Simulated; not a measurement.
# Cost against accuracy in the optics of Ti2CF2 (model structure), part 2 of 2

Aim: to see which settings the spectrum of Ti2CF2 (model structure) depends on, and what each costs. The structure is a model built here, which may or may not match a known phase.

DFT, PBE, plane-wave PAW, default files, scalar-relativistic, independent-particle optical response without local fields.

So far. Step 5 (Line width, 0.2 eV): The strongest peak goes from 5.40 to 5.43 eV, at about the same cost. Step 6 (Biaxial strain, x +6.0 %, y +6.0 %): The strongest peak, at 5.40 eV before, now lies at 4.63 eV, at about the same cost.

## (7) Coarser mesh, 12×12×1 (continued)

The absorbance of the free sheet has structure finer than the step of the table below, so its rows give means over 1 eV, whole bins alone (the curve runs from 0.3 to 20 eV). Peaks (eV: height): base run 5.4: 26.4, 8.7: 23.7, 13.8: 8.38, 19.4: 8.21; coarser mesh, 12×12×1 5.4: 26.4, 8.7: 23.7, 13.8: 8.37, 19.4: 8.21.

The runs together. Absorbance of the free sheet against photon energy; means over each step:

```tsv
photon energy (eV)	base run (%)	coarser mesh, 12×12×1 (%)
1	1.82	1.81
2	2.39	2.39
3	2.72	2.72
4	3.21	3.21
5	13.0	13.0
6	10.8	10.8
7	6.24	6.24
8	9.51	9.52
9	12.5	12.5
10	4.25	4.25
11	5.69	5.69
12	7.56	7.56
13	6.99	6.99
14	7.01	7.01
15	5.97	5.97
16	5.59	5.59
17	6.71	6.71
18	6.81	6.81
19	7.36	7.35
```

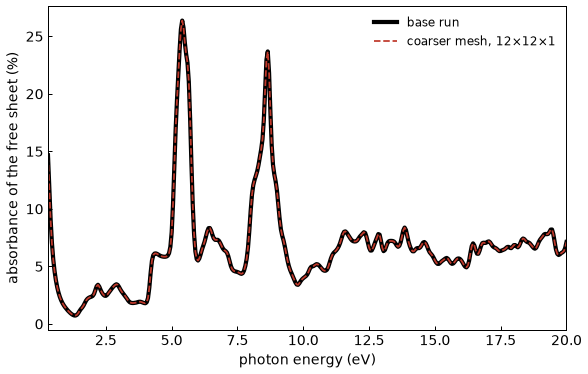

Absorbance of the free sheet against photon energy.

The strongest peak stays at 5.40 eV, in 52 % of the base run's time.

## (8) Settings drawn wide

A run with unusual but legal settings.

File input.yaml:

```yaml
crystal:
  lattice:
    - [3.0534981321, 0.0, 0.0]
    - [-1.526749066, 2.6444069528, 0.0]
    - [0.0, 0.0, 19.78]
  atoms:
    - { symbol: Ti, position: [0.0, 0.0, 0.5575391489] }
    - { symbol: Ti, position: [0.6666666667, 0.3333333333, 0.4424608511] }
    - { symbol: F, position: [0.0, 0.0, 0.3791148915] }
    - { symbol: F, position: [0.6666666667, 0.3333333333, 0.6208851085] }
    - { symbol: C, position: [0.3333333333, 0.6666666667, 0.5] }
kpoints:
  mp_grid: { grid: [13, 13, 1] }
scf:
  occupations: { method: fermi_dirac, width: 0.05 }
  mixing: { algorithm: anderson, beta: 0.2, ndim: 16 }
hamiltonian:
  xc: pbe
  pseudopotentials: { kind: paw }
output:
  optics:
    e_range: [0, 20]
    de: 0.05
    sigma: 0.1
    drude_damping: 0.05
    nscf_kmesh: { grid: [18, 18, 1] }
    bands: { spectra_wanted_up_to: 20 }
basis:
  xc_grid: 1
  ecutwfc: "500 eV"
```

Started as:

```console
> dft run input.yaml --threads 4 --pin off --max-ram 8192MiB --backend cpu --events-out ev --progress --plain --runs-dir out
```

Numbers of over 12 decimals in the logs are rounded to 6 here.

What it wrote:

```text
[...]
Crystal: 5 atoms, lattice volume = 159.717 Å³
Basis set: ecut = 500 eV, 4129 PW (Γ)
Bands: 26, of which v1, the nominal top of the filled ones, is band 21 counted from 1 (20 counted from 0)
[...]
k-points: 21 of 169
[...]
SCF 1 converged in 13 iterations: F = -6872.491666 eV  dr2 = 9.07e-12
[...]
SCF converged after 13 iterations
[...]
Free energy (F): -6872.491666 eV
[...]
Fermi energy:    0.960126 eV
[...]
(head of the table of spectra)
# intraband_term = drude
# n_periodic_directions = 2
[...]
# eps1_interband_at_0_completed(xx yy zz) = 117.425437 117.425437 4.430595
# k_sum = mesh_cells
# eps2_relative_error = 0.0020
# drude_weight_relative_error = 0.0055
# eps1_interband_at_0_relative_error = 0.0107
# f_sum_interband_n_eff(xx yy zz) = 23.025650 23.025650 23.996407
# f_sum_interband_n_eff_momentum_only(xx yy zz) = 18.322618 18.322618 19.113736
# fermi_ev = 0.977132
# fermi_mp_grid = 18 18 1
# fermi_mp_shift = 0 0 0
# occupation_method = fermi_dirac
# smearing_width_ev = 5e-2
# drude_damping_ev = 5e-2
[...]
# drude_plasma_energy_ev(xx yy zz) = 2.934440 2.934440 0.000000
# f_sum_intraband_n_eff(xx yy zz) = 0.997443 0.997443 0.000000
# f_sum_n_eff(xx yy zz) = 24.023093 24.023093 23.996407 of n_electrons = 42.000000
```

Elapsed: 38 s, on 4 threads of AMD EPYC 7R13 (Zen 3), shared host; peak memory 1.5 GiB.

Numbers from this step:

- strongest absorbance peak: 5.402 eV
- spectra valid up to: 27.93 eV
- program's estimate of the k-sum error in Im epsilon: 0.2 %

The absorbance of the free sheet has structure finer than the step of the table below, so its rows give means over 1 eV, whole bins alone (the curve runs from 0.3 to 20 eV). Peaks (eV: height): base run 5.4: 26.4, 8.7: 23.7, 13.8: 8.38, 19.4: 8.21; settings drawn wide 5.4: 26.4, 8.7: 23.7, 13.8: 8.40, 19.4: 8.24.

The runs together. The absorbance of the free sheet by photon energy; means over each step:

```tsv
photon energy (eV)	base run (%)	settings drawn wide (%)
1	1.82	1.82
2	2.39	2.39
3	2.72	2.72
4	3.21	3.21
5	13.0	13.0
6	10.8	10.8
7	6.24	6.24
8	9.51	9.52
9	12.5	12.5
10	4.25	4.25
11	5.69	5.68
12	7.56	7.55
13	6.99	7.00
14	7.01	7.01
15	5.97	5.96
16	5.59	5.59
17	6.71	6.71
18	6.81	6.81
19	7.36	7.36
```

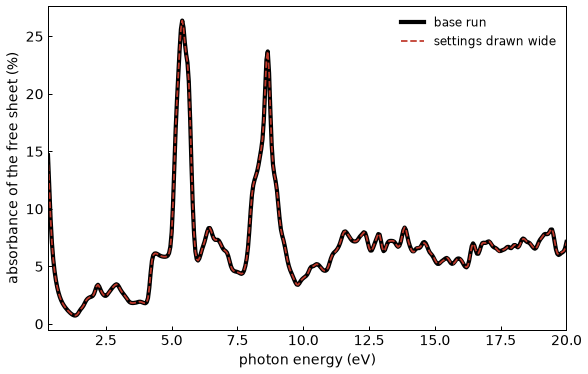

Absorbance of the free sheet, plotted against photon energy.

The strongest peak stays at 5.40 eV, at about the same cost.

## (9) Cost and result

Times are for 4 threads of AMD EPYC 7R13 (Zen 3), shared host. Results by setting:

```tsv
no.	run	strongest absorbance peak (eV)	time	memory (GiB)
1	spectrum	5.403	32 s	1.4
2	open boundary along the normal	5.403	63 s	1.8
3	line width, 0.2 eV	5.429	31 s	1.4
4	biaxial strain, x +6.0 %, y +6.0 %	4.631	35 s	1.4
5	coarser mesh, 12×12×1	5.403	17 s	1.3
6	settings drawn wide	5.402	38 s	1.5
```

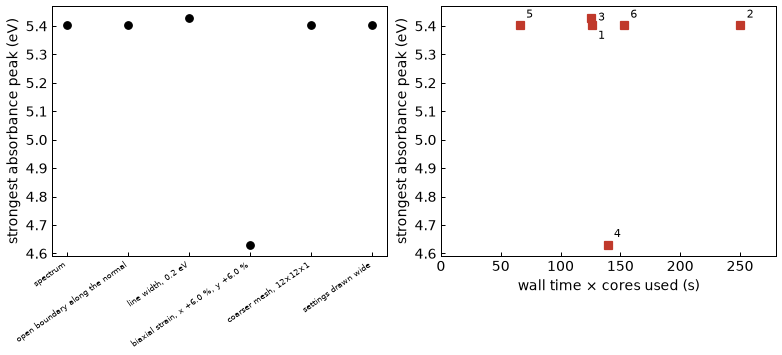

The series as plots; the last panel sets the first result against cost, with the runs numbered as in the table.

## (10) Summary of results

- strongest absorbance peak: 5.40 eV
- peak absorbance: 26.4 %

What this shows: In the base run the highest peak of the absorbance, the carriers’ rise at the lowest energies apart, is 26.4 % of normally incident light, at 5.40 eV (E ∥ x, up to 20 eV). The carriers' damping of 0.05 eV is typed, not computed; it shapes the response at the lowest energies. The run has no spin polarisation; magnetic order or correlation, untested here, could change the spectrum. In the base run the cell is 19.8 Å high, and the in-plane polarisability is (ε − 1) times that height over 4π; a run in another cell uses its own height. The Fermi-Dirac width of 0.05 eV acts as an electron temperature of 580 K in the carriers' term.

[Logs are printed without paths, hosts, clocks, repeated set-up lines and the standing remarks that a program may print on its own settings, such as how far it seeks lower states.]

[Hosts, paths, dates, database ids (printed as entryN), source tags and the programs' standing remarks are cut or masked in the printed files.]
